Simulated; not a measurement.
**TiCl3: which magnetic order is lowest**

Does TiCl3 prefer parallel or opposed moments?

Method: PBEsol with U = 3 eV on Ti d; plane-wave spin-polarised DFT, collinear, default PAW files, self-consistent single point.

In doubt: warnings of the run leave room for a lower electronic state (step 2), so energies may not be the lowest and differences between runs may mislead.

### Step 1. The starting structure

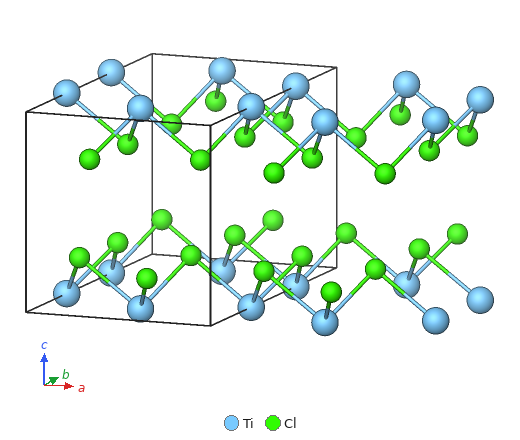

Start, viewed slightly off an axis; titanium blue, chlorine green. 2×1×1 cells are drawn. This picture shows the conventional cell, with its axes. Some periodic images of atoms are drawn too.

### Step 2. Start 1: ferro ++

The first start has every moment pointing the same way.

File input.yaml:

```yaml
crystal:
  lattice:
    - [2.9989562933, -5.234171235, 0.0]
    - [2.9989562933, 5.234171235, 0.0]
    - [-0.017877073, 0.0, 6.1698947979]
  atoms:
    - { symbol: Ti, position: [0.32335174, 0.67664826, 0.0], spin: 1.0 }
    - { symbol: Ti, position: [0.67664826, 0.32335174, 0.0], spin: 1.0 }
    - { symbol: Cl, position: [0.65518537, 0.65518537, 0.21318945] }
    - { symbol: Cl, position: [0.34481463, 0.34481463, 0.78681055] }
    - { symbol: Cl, position: [0.34505549, 0.99792175, 0.23446033] }
    - { symbol: Cl, position: [0.99792175, 0.34505549, 0.23446033] }
    - { symbol: Cl, position: [0.00207825, 0.65494451, 0.76553967] }
    - { symbol: Cl, position: [0.65494451, 0.00207825, 0.76553967] }
magnetization:
  spin_polarized: true
kpoints:
  mp_grid: { grid: [6, 6, 6] }
hamiltonian:
  xc: pbesol
  hubbard:
    sites: [{ species: Ti, l: d, u_eff: 3.0 }]
    projectors: ortho-atomic
scf:
  occupations: { method: fermi_dirac, width: 0.1 }
checkpoint:
  write: ground.run
  compress: false
  write_wavefunctions: false
  write_every: 100000
```

Launch:

```sh
$ dft run input.yaml --threads 4 --pin off --max-ram 8192MiB --backend cpu --events-out ev --progress --plain --runs-dir out
```

Numbers of over 12 decimals in the logs are rounded to 6 here.

Log:

```text
Engine: dft, aarch64-unknown-linux-gnu
Pseudopotentials: kind: paw
Pseudopotential: Ti, paw, valence charge 12, recommended cutoff 420 eV (normal), Ti.paw
Pseudopotential: Cl, paw, valence charge 7, recommended cutoff 420 eV (normal), Cl.paw
Functional definition: PBEsol
  exchange = pbesol_x
  correlation = pbesol_c
Crystal: 8 atoms, lattice volume = 193.698 Å³
Basis set: ecut = 420 eV, 3795 PW (Γ)
Bands: 42, of which v1, the nominal top of the filled ones, is band 33 counted from 1 (32 counted from 0)
Symmetry: 4 space group operations
Space group: C2/m (ITA 12), of the structure as read, at distance tolerance 5.8e-5 Å
Magnetic group: BNS 12.58 (UNI 65), of the structure as read, at distance tolerance 5.8e-5 Å
k-points: 68 of 216
Non-local potential: Ti, projectors of the file, l = 0: 3, l = 1: 2, l = 2: 3, l = 3: 1
Non-local potential: Cl, projectors of the file, l = 0: 2, l = 1: 2, l = 2: 2
PAW form: soft (Blöchl's): semilocal exchange-correlation on the pseudo side does not see the compensation charge
PAW frozen core: Ti, regenerated for the run's functional, and the local potential with it (the file was generated under x = pbe(κ = 0.804, μ = 0.219515), c = pbe(β = 0.066725))
PAW frozen core: Cl, regenerated for the run's functional, and the local potential with it (the file was generated under x = pbe(κ = 0.804, μ = 0.219515), c = pbe(β = 0.066725))
PAW one-centre angular grid: Ti, 590 points (default); XC on 64 Gauss nodes
PAW one-centre angular grid: Cl, 110 points (default); XC on 64 Gauss nodes
Initial density: superposition of atomic densities (chi_scale 0.1, normalization cell, long waves kept (reshape's long-wave potential 0.13 eV rms))
Starting moments: Σ|m| = 2 μB on 2 of 8 sites
Initial wavefunctions: pseudopotential atomic-orbital guess
Functional: x = pbesol(κ = 0.804, μ = 0.123457), c = pbesol(β = 0.046)
SCF iter   1: F=—  HF=-11329.234054 eV  |F-HF|=—  |Δ(HF+E_count)|=         —  Δρ=9.41e-2 (↑9.41e-2 ↓5.99e-2)  dr2=1.06e2  dr2_m=6.65e-1  M=2.096 μB ∫|m|=4.254 μB  β_m=1.00  ethr=3.10e-3  ⟨swp⟩=7.1  Hψ=24947  notcnv=0
preconditioner: auto → Kerker (q_TF=auto, 2.280 Å⁻¹)  [metal: Δε(μ)=0.002 eV  Ē_g=6.382 eV  σ=0.100 eV  W_gap=0.01  n_scr=28 (ndim 8)  ℏωp=18.9 eV  f_vac=0.058  D(μ)=6.67/eV (n_scr^D=58)]
spin=Collinear: Kerker preconditioning applied to the charge; magnetization (m = ρ↑ − ρ↓) channel mixes plain (no charge-response kernel on spin).
SCF iter   2: F=—  HF=-11321.538767 eV  |F-HF|=—  |Δ(HF+E_count)|=    7.70e0  Δρ=2.80e-2 (↑2.80e-2 ↓1.43e-2)  dr2=4.72e0  dr2_m=3.11e-1  M=2.000 μB ∫|m|=2.702 μB  β_m=0.30  ethr=3.10e-3  ⟨swp⟩=3.5  Hψ=13894  notcnv=0
SCF iter   3: F=—  HF=-11321.137230 eV  |F-HF|=—  |Δ(HF+E_count)|=   4.02e-1  Δρ=1.90e-2 (↑1.90e-2 ↓1.06e-2)  dr2=3.00e0  dr2_m=1.56e-1  M=2.000 μB ∫|m|=2.702 μB  β_m=1.00  ethr=3.10e-3  ⟨swp⟩=2.7  Hψ=10449  notcnv=0
SCF iter   4: F=—  HF=-11320.595118 eV  |F-HF|=—  |Δ(HF+E_count)|=   5.42e-1  Δρ=7.06e-3 (↑7.06e-3 ↓6.22e-3)  dr2=6.26e-1  dr2_m=3.14e-3  M=2.000 μB ∫|m|=2.665 μB  β_m=1.00  ethr=3.10e-3  ⟨swp⟩=2.4  Hψ=11884  notcnv=0
SCF iter   5: F=—  HF=-11320.564273 eV  |F-HF|=—  |Δ(HF+E_count)|=   3.08e-2  Δρ=4.40e-3 (↑4.40e-3 ↓2.96e-3)  dr2=1.48e-1  dr2_m=4.70e-3  M=2.000 μB ∫|m|=2.524 μB  β_m=0.30  ethr=9.48e-4  ⟨swp⟩=3.8  Hψ=11149  notcnv=0
SCF iter   6: F=—  HF=-11320.650355 eV  |F-HF|=—  |Δ(HF+E_count)|=   8.61e-2  Δρ=5.82e-3 (↑5.82e-3 ↓2.78e-3)  dr2=1.62e-1  dr2_m=6.78e-3  M=2.000 μB ∫|m|=2.457 μB  β_m=0.30  ethr=2.24e-4  ⟨swp⟩=2.1  Hψ=11397  notcnv=0
SCF iter   7: F=—  HF=-11320.669242 eV  |F-HF|=—  |Δ(HF+E_count)|=   1.89e-2  Δρ=2.20e-3 (↑1.64e-3 ↓2.20e-3)  dr2=3.37e-2  dr2_m=1.22e-3  M=2.000 μB ∫|m|=2.495 μB  β_m=0.30  ethr=2.24e-4  ⟨swp⟩=2.5  Hψ=12154  notcnv=0
SCF iter   8: F=—  HF=-11320.696434 eV  |F-HF|=—  |Δ(HF+E_count)|=   2.72e-2  Δρ=1.80e-3 (↑1.31e-3 ↓1.80e-3)  dr2=2.20e-2  dr2_m=9.91e-4  M=2.000 μB ∫|m|=2.478 μB  β_m=0.30  ethr=5.11e-5  ⟨swp⟩=1.0  Hψ=6528  notcnv=0
Mixer restart at iter 8: flushing history
spin-set hold released at iteration 8 (site moments contracting): the magnetisation degrees of freedom join the quasi-Newton model from the next iteration; the mixer history was flushed
SCF iter   9: F=—  HF=-11320.705552 eV  |F-HF|=—  |Δ(HF+E_count)|=   9.12e-3  Δρ=1.08e-3 (↑8.20e-4 ↓1.08e-3)  dr2=4.88e-3  dr2_m=9.86e-4  M=2.000 μB ∫|m|=2.455 μB  β_m=0.57  ethr=3.33e-5  ⟨swp⟩=2.0  Hψ=6841  notcnv=0
[...]
SCF 1 converged in 19 iterations: F = -11320.724664 eV  dr2 = 7.34e-8
  greatest PAW one-centre occupation: 0.999 electrons in one spin orbital (limit 2), on the Ti atom at site 1 (counted from 0), in its partial waves of l = 0
Following the negative reading down, search 1: the free energy F (with its fill's electron-count term) along its direction. At the converged state itself: F - F(close) = -6.530e-10 eV
  point 1 (+, 4.0e-4 eV away): F - F(close) = -6.111e-4 eV
  point 2 (+, 1.6e-3 eV away): F - F(close) = -2.416e-3 eV
  point 3 (+, 6.4e-3 eV away): F - F(close) = -9.422e-3 eV
  point 4 (+, 2.6e-2 eV away): F - F(close) = -3.611e-2 eV
  point 5 (+, 1.0e-1 eV away): F - F(close) = -1.347e-1 eV
  point 6 (+, 4.1e-1 eV away): F - F(close) = -3.883e-1 eV
  point 7 (+, 1.6e0 eV away): F - F(close) = -5.316e-1 eV
  point 8 (+, 6.6e0 eV away): F - F(close) = -4.502e-1 eV
  point 9 (-, 1.0e-1 eV away): F - F(close) = -1.725e-1 eV
  point 10 (-, 4.1e-1 eV away): F - F(close) = -4.335e-1 eV
  point 11 (-, 1.6e0 eV away): F - F(close) = -5.549e-1 eV
  point 12 (-, 6.6e0 eV away): F - F(close) = -4.661e-1 eV
Initial density: handed on by an earlier stage of this run
Starting moments: Σ|m| = 2 μB on 2 of 8 sites; this step starts from the density that it was given
Initial wavefunctions: those handed on with the density
[...]
preconditioner: auto → Resta (q_TF=auto, 2.280 Å⁻¹)  ε∞=5.7  [insulator: Δε(μ)=1.633 eV  Ē_g=8.703 eV  σ=0.100 eV  W_gap=1.00  n_scr=28 (ndim 8)  ℏωp=18.9 eV  f_vac=0.100  D(μ)=0.00/eV (n_scr^D=0)  ε∞_Penn≈5.7]
spin=Collinear: Resta preconditioning applied to the charge; magnetization (m = ρ↑ − ρ↓) channel mixes plain (no charge-response kernel on spin).
[...]
SCF 2 converged in 9 iterations: F = -11321.287768 eV  dr2 = 6.55e-9
The result is that of the SCF that stage 1 started: 0.56 eV lower in free energy than the state whose close was followed first; 19 iterations were spent on what was left
Symmetry: 2 space group operations
k-points: 68 of 216 (time reversal used)
Initial density: read from a saved state, or passed on in memory by an earlier SCF of this step, an earlier step, the calling program or the single point that the run made first
Initial wavefunctions: those read from a saved state, or passed on in memory by an earlier step or the calling program
iter 1 solved again at ethr=9.93e-12 eV; its pass at ethr=1.52e-6 eV (dr2=6.56e-9 eV) is discarded
SCF iter   1: F=—  HF=-11321.287768 eV  |F-HF|=—  |Δ(HF+E_count)|=         —  Δρ=2.92e-6 (↑2.92e-6 ↓4.09e-7)  dr2=6.56e-9  dr2_m=3.92e-9  M=2.000 μB ∫|m|=2.238 μB  ethr=9.93e-12  ⟨swp⟩=1.0  Hψ=26089  notcnv=0
preconditioner: auto → Resta (q_TF=auto, 2.280 Å⁻¹)  ε∞=5.6  [insulator: Δε(μ)=1.715 eV  Ē_g=8.772 eV  σ=0.100 eV  W_gap=1.00  n_scr=28 (ndim 8)  ℏωp=18.9 eV  f_vac=0.100  D(μ)=0.00/eV (n_scr^D=0)  ε∞_Penn≈5.6]
spin=Collinear: Resta preconditioning applied to the charge; magnetization (m = ρ↑ − ρ↓) channel mixes plain (no charge-response kernel on spin).
SCF iter   2: F=—  HF=-11321.287769 eV  |F-HF|=—  |Δ(HF+E_count)|=   3.66e-7  Δρ=1.68e-5 (↑1.68e-5 ↓1.45e-5)  dr2=1.89e-6  dr2_m=2.92e-8  M=2.000 μB ∫|m|=2.238 μB  ethr=1.52e-6  ⟨swp⟩=1.1  Hψ=19453  notcnv=0
SCF iter   3: F=—  HF=-11321.287768 eV  |F-HF|=—  |Δ(HF+E_count)|=   5.21e-8  Δρ=2.23e-6 (↑2.23e-6 ↓1.69e-6)  dr2=3.43e-8  dr2_m=1.47e-9  M=2.000 μB ∫|m|=2.238 μB  ethr=1.52e-10  ⟨swp⟩=2.1  Hψ=15524  notcnv=0
SCF iter   4: F=-11321.287768 eV  HF=-11321.287768 eV  |F-HF|=7.06e-10  |Δ(HF+E_count)|=   1.20e-9  Δρ=2.92e-7 (↑2.92e-7 ↓2.68e-7)  dr2=8.58e-10  dr2_m=2.43e-11  M=2.000 μB ∫|m|=2.238 μB  ethr=6.33e-11  ⟨swp⟩=1.0  Hψ=16212  notcnv=0
an SCF along what the orbitals of the run's state read of its open shells (or to have them read: on a GPU, or by another smearing), with 2 of the crystal's symmetry operations given up, reached no lower state that the run goes on to. This is no proof of a minimum
k-points: 112 of 216
iter 1 solved again at ethr=9.93e-12 eV; its pass at ethr=1.52e-6 eV (dr2=6.56e-9 eV) is discarded
SCF iter   1: F=—  HF=-11321.287768 eV  |F-HF|=—  |Δ(HF+E_count)|=         —  Δρ=2.92e-6 (↑2.92e-6 ↓4.09e-7)  dr2=6.56e-9  dr2_m=3.92e-9  M=2.000 μB ∫|m|=2.238 μB  ethr=9.93e-12  ⟨swp⟩=1.0  Hψ=42959  notcnv=0
spin=Collinear: Resta preconditioning applied to the charge; magnetization (m = ρ↑ − ρ↓) channel mixes plain (no charge-response kernel on spin).
SCF iter   2: F=—  HF=-11321.287769 eV  |F-HF|=—  |Δ(HF+E_count)|=   8.45e-7  Δρ=3.97e-5 (↑3.97e-5 ↓2.28e-5)  dr2=7.07e-6  dr2_m=1.93e-7  M=2.000 μB ∫|m|=2.238 μB  ethr=1.52e-6  ⟨swp⟩=1.6  Hψ=34910  notcnv=0
SCF iter   3: F=—  HF=-11321.287768 eV  |F-HF|=—  |Δ(HF+E_count)|=   8.56e-7  Δρ=4.43e-6 (↑2.96e-6 ↓4.43e-6)  dr2=1.53e-7  dr2_m=6.23e-9  M=2.000 μB ∫|m|=2.238 μB  ethr=1.47e-8  ⟨swp⟩=1.2  Hψ=20188  notcnv=0
SCF iter   4: F=-11321.287768 eV  HF=-11321.287768 eV  |F-HF|=1.46e-9  |Δ(HF+E_count)|=   3.22e-7  Δρ=9.35e-7 (↑8.20e-7 ↓9.35e-7)  dr2=2.74e-9  dr2_m=4.21e-10  M=2.000 μB ∫|m|=2.238 μB  ethr=1.52e-10  ⟨swp⟩=1.1  Hψ=26795  notcnv=0
an SCF along what the orbitals of the run's state read of its open shells (or to have them read: on a GPU, or by another smearing), with 2 of the crystal's symmetry operations given up (112 k-points in place of 68), reached no lower state that the run goes on to. This is no proof of a minimum
WARN: an SCF from antiferromagnetic starting moments (-1.00, 1.00, 0.00, 0.00, 0.00, 0.00, 0.00, 0.00 Bohr magnetons, atom by atom) was not made, by what the run has read of turns of its moments that order reads lower: the deck asks for what bars it, or types moments that do (magnetization.spin_polarized, in the input reference, names some of the keys), or the run goes by scf.lower_state_search: light, the default, which as a rule tries one only behind a close that has lost an order of both signs, or on which an open d or half-filled 4f shell of a PAW file has lost a moment that was set nearer to Hund's than to what is left; [rest of the remark cut]
SCF converged after 9 iterations
Magnetization: 2.0000 μB (34.0000 up, 32.0000 down)
Absolute magnetization: 2.2183 μB (∫|ρ↑−ρ↓|, with the PAW one-centre terms)
Spin contamination: 0.0110 ħ² per cell (⟨S²⟩ above its minimum at these occupations)
Per-site moments (μB) at R_I (Å): [(0.803480, 0.976207), (0.803480, 0.976207), (-0.010492, 1.011176), (-0.010492, 1.011176), (-0.00685938, 0.976207), (-0.00685938, 0.976207), (-0.00685938, 0.976207), (-0.00685938, 0.976207)]
Free energy (F): -11321.287768 eV
Harris-Foulkes:  -11321.287768 eV  (|F-HF|=1.66e-8)
Internal energy: -11321.287569 eV  (E = F + TS)
E sigma→0 (E₀):  -11321.287669 eV
Entropy (-TS):   -0.000199 eV (-0.025 meV/atom)
Fermi energy:    4.746597 eV
--- Per-component energies (eV) ---
  E_band       = -663.420577
  E_kinetic    = 1505.613144
  E_local      = -4852.713678  (includes V_loc(G=0)·N_el)
  E_nonlocal   = 191.739973
  E_hartree    = 1891.346933
  E_xc         = -828.086373
  E_vxc        = -969.599713  (∫ρ·V_xc dr)
  E_hubbard    = 3.579430  (on-site DFT+U / exact-exchange correction)
  E_vhub       = -0.154971  (the Hubbard potential's part of the band-sum identity)
  E_paw        = -5893.935217  (= ΣΔE_a)
  E_vpaw       = -320.998946  (= ΣTr[D̂ρ^β])
  E_aug_tail   = 0.000799  (compensation charges beyond the density's cutoff)
  E_ewald      = -3339.581940
  E_core_change = 0.749361  (= ΣΔE_core)
  E_smearing   = -0.000199  (= −TS)
  E_closure    = 0.000000  (closes the sum)
  Σ components = -11321.287768   (vs F -11321.287768, Δ=0.00e0)
--- Band table (eV; the first three rows and the last of 136) ---
  k-point 0 ↑: bands = [... 29 lower, 2.2378, 2.3794, 2.5079, 3.4036, 3.6425, 5.6704, 5.8447, 6.0594, ... 5 higher]
  k-point 1 ↑: bands = [... 29 lower, 2.1071, 2.3715, 2.4993, 3.4496, 3.6335, 5.6601, 5.8361, 6.0651, ... 5 higher]
  k-point 2 ↑: bands = [... 29 lower, 2.2207, 2.3535, 2.4818, 3.5042, 3.6131, 5.6431, 5.8136, 6.0765, ... 5 higher]
  k-point 67 ↓: bands = [... 29 lower, 2.1595, 2.1597, 2.1694, 6.1726, 6.2695, 6.5629, 6.6709, 7.0950, ... 5 higher]
Occupation matrices written to <dir>
```

Elapsed: 4.6 min, on 4 threads of Arm Neoverse V2, shared host; peak memory 4 GiB.

Site moment by atom:

| atom | site moment (μB) |
| --- | --- |
| Ti1 | 0.803 |
| Ti2 | 0.803 |
| Cl3 | -0.010 |
| Cl4 | -0.010 |
| Cl5 | -0.007 |
| Cl6 | -0.007 |
| Cl7 | -0.007 |
| Cl8 | -0.007 |

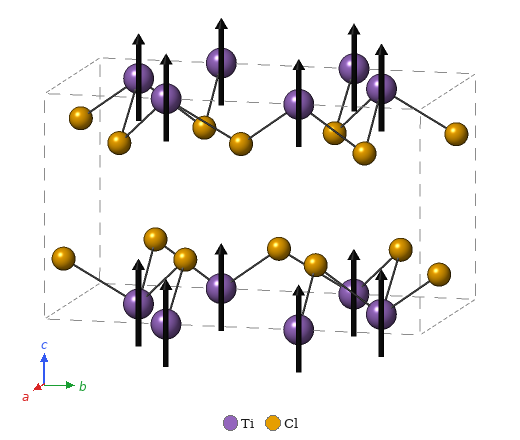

Site moment as arrows, the longest 0.803 μB. Up and down stand for the sign. Arrows give size and sign along the axis of quantisation, drawn up and down the page. Some periodic images of atoms are drawn too.

The run ends ferromagnetic, with moments up to 0.803 μB.

### Step 3. Run 2 (antiferro +−)

Opposed moments come next; the k mesh has the same density, so that energies compare.

The shells start from the occupation matrices of the lowest run so far, in the hope that the orders share one orbital state.

File input.yaml:

```yaml
crystal:
  lattice:
    - [2.9989562933, -5.234171235, 0.0]
    - [2.9989562933, 5.234171235, 0.0]
    - [-0.017877073, 0.0, 6.1698947979]
  atoms:
    - { symbol: Ti, position: [0.32335174, 0.67664826, 0.0], spin: 1.0 }
    - { symbol: Ti, position: [0.67664826, 0.32335174, 0.0], spin: -1.0 }
    - { symbol: Cl, position: [0.65518537, 0.65518537, 0.21318945] }
    - { symbol: Cl, position: [0.34481463, 0.34481463, 0.78681055] }
    - { symbol: Cl, position: [0.34505549, 0.99792175, 0.23446033] }
    - { symbol: Cl, position: [0.99792175, 0.34505549, 0.23446033] }
    - { symbol: Cl, position: [0.00207825, 0.65494451, 0.76553967] }
    - { symbol: Cl, position: [0.65494451, 0.00207825, 0.76553967] }
magnetization:
  spin_polarized: true
kpoints:
  mp_grid: { grid: [6, 6, 6] }
hamiltonian:
  xc: pbesol
  hubbard:
    occupation_matrices:
      a0_more:
        matrix:
          - [0.6774, 0.2321, 0.0, -0.3385, 0.0]
          - [0.2321, 0.2845, 0.0, -0.0699, 0.0]
          - [0.0, 0.0, 0.2292, 0.0, -0.077]
          - [-0.3385, -0.0699, 0.0, 0.3723, 0.0]
          - [0.0, 0.0, -0.077, 0.0, 0.1604]
      a0_less:
        matrix:
          - [0.075, -0.003, 0.0, 0.0135, 0.0]
          - [-0.003, 0.1725, 0.0, 0.0653, 0.0]
          - [0.0, 0.0, 0.1888, 0.0, -0.0742]
          - [0.0135, 0.0653, 0.0, 0.1373, 0.0]
          - [0.0, 0.0, -0.0742, 0.0, 0.1406]
      a1_more:
        matrix:
          - [0.6774, 0.2321, 0.0, -0.3385, 0.0]
          - [0.2321, 0.2845, 0.0, -0.0699, 0.0]
          - [0.0, 0.0, 0.2292, 0.0, -0.077]
          - [-0.3385, -0.0699, 0.0, 0.3723, 0.0]
          - [0.0, 0.0, -0.077, 0.0, 0.1604]
      a1_less:
        matrix:
          - [0.075, -0.003, 0.0, 0.0135, 0.0]
          - [-0.003, 0.1725, 0.0, 0.0653, 0.0]
          - [0.0, 0.0, 0.1888, 0.0, -0.0742]
          - [0.0135, 0.0653, 0.0, 0.1373, 0.0]
          - [0.0, 0.0, -0.0742, 0.0, 0.1406]
    sites:
      - { site: 0, l: d, u_eff: 3.0, starting_ns: [{ spin: up, occupation_matrix: a0_more }, { spin: down, occupation_matrix: a0_less }] }
      - { site: 1, l: d, u_eff: 3.0, starting_ns: [{ spin: up, occupation_matrix: a1_less }, { spin: down, occupation_matrix: a1_more }] }
    projectors: ortho-atomic
scf:
  occupations: { method: fermi_dirac, width: 0.1 }
  lower_state_search: "off"
checkpoint:
  write: ground.run
  compress: false
  write_wavefunctions: false
  write_every: 100000
```

Log:

```text
[...]
Crystal: 8 atoms, lattice volume = 193.698 Å³
Basis set: ecut = 420 eV, 3795 PW (Γ)
Bands: 42, of which v1, the nominal top of the filled ones, is band 33 counted from 1 (32 counted from 0)
Symmetry: 2 space group operations
[...]
k-points: 68 of 216 (time reversal used)
[...]
Starting moments: Σ|m| = 2 μB on 2 of 8 sites
Starting magnetic order: antiferromagnet; an inversion exchanges its spin sublattices: spin-degenerate at every k-point
[...]
SCF iter   1: F=—  HF=-11329.710238 eV  |F-HF|=—  |Δ(HF+E_count)|=         —  Δρ=7.33e-2 (↑7.33e-2 ↓7.33e-2)  dr2=9.28e1  dr2_m=3.67e-1  M=-0.000 μB ∫|m|=2.906 μB  β_m=1.00  ethr=3.10e-3  ⟨swp⟩=7.1  Hψ=24986  notcnv=0
[...]
SCF iter  17: F=-11321.306861 eV  HF=-11321.306861 eV  |F-HF|=1.01e-8  |Δ(HF+E_count)|=   1.38e-7  Δρ=9.92e-7 (↑9.92e-7 ↓9.72e-7)  dr2=8.62e-9  dr2_m=4.84e-10  M=-0.000 μB ∫|m|=2.164 μB  ethr=9.72e-11  ⟨swp⟩=1.0  Hψ=16456  notcnv=0
SCF 1 converged in 17 iterations: F = -11321.306861 eV  dr2 = 8.62e-9
[...]
SCF converged after 17 iterations
Magnetization: -0.0000 μB (33.0000 up, 33.0000 down)
Absolute magnetization: 2.1417 μB (∫|ρ↑−ρ↓|, with the PAW one-centre terms)
[...]
Per-site moments (μB) at R_I (Å): [(0.781544, 0.976207), (-0.781545, 0.976207), (7.842817350230949e-8, 1.011176), (7.842817352440375e-8, 1.011176), (-0.00442896, 0.976207), (0.00442914, 0.976207), (-0.00442896, 0.976207), (0.00442914, 0.976207)]
Free energy (F): -11321.306861 eV
[...]
Internal energy: -11321.306764 eV  (E = F + TS)
E sigma→0 (E₀):  -11321.306813 eV
Entropy (-TS):   -0.000097 eV (-0.012 meV/atom)
Fermi energy:    4.679349 eV
[...]
--- Specified on-site occupations, and those of the state reported ---
  electrons in the specified blocks: 4.8760 specified, 4.8796 found
  site 0 (l=d) ↑: largest change of an orbital's occupation 0.0270; electrons 1.7238 specified, 1.7086 found; spectral distance 0.0113
  site 1 (l=d) ↓: largest change of an orbital's occupation 0.0270; electrons 1.7238 specified, 1.7086 found; spectral distance 0.0113
[...]
Occupation matrices written to <dir>
```

The job ended after 38 s (4 threads; peak memory 1.2 GiB; 2.5 min of CPU time).

Site moment by atom:

| atom | site moment (μB) |
| --- | --- |
| Ti1 | 0.782 |
| Ti2 | -0.782 |
| Cl3 | 0.000 |
| Cl4 | 0.000 |
| Cl5 | -0.004 |
| Cl6 | 0.004 |
| Cl7 | -0.004 |
| Cl8 | 0.004 |

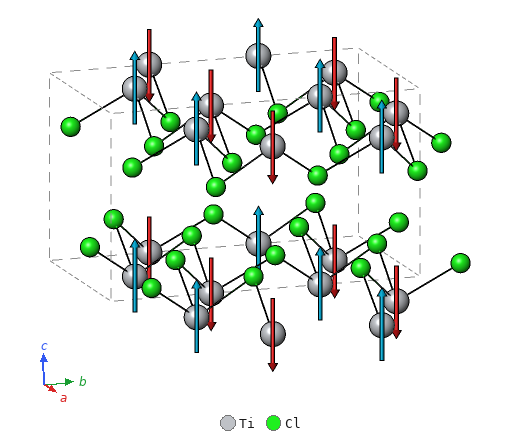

Site moment as arrows, the longest 0.782 μB. Up and down stand for the sign. Arrows give size and sign along the axis of quantisation, drawn up and down the page. The two directions have two colours. 2×1×1 conventional cells are drawn. Some periodic images of atoms are drawn too.

The run ends antiferromagnetic, with moments up to 0.782 μB, 2.39 meV an atom below the first run in free energy.

[end of part 1 of 2]

[Logs and program files are shortened in this print: banners, set-up blocks, solver, clock and traceback lines can be left out without a mark of their own.]

[Logs are printed without paths, hosts, clocks, repeated set-up lines and the standing remarks that a program may print on its own settings, such as how far it seeks lower states.]

[Hosts, paths, dates, database ids (printed as entryN), source tags and the programs' standing remarks are cut or masked in the printed files.]

[Where a cell is said to come from a database of computed structures, the database is the Materials Project.]
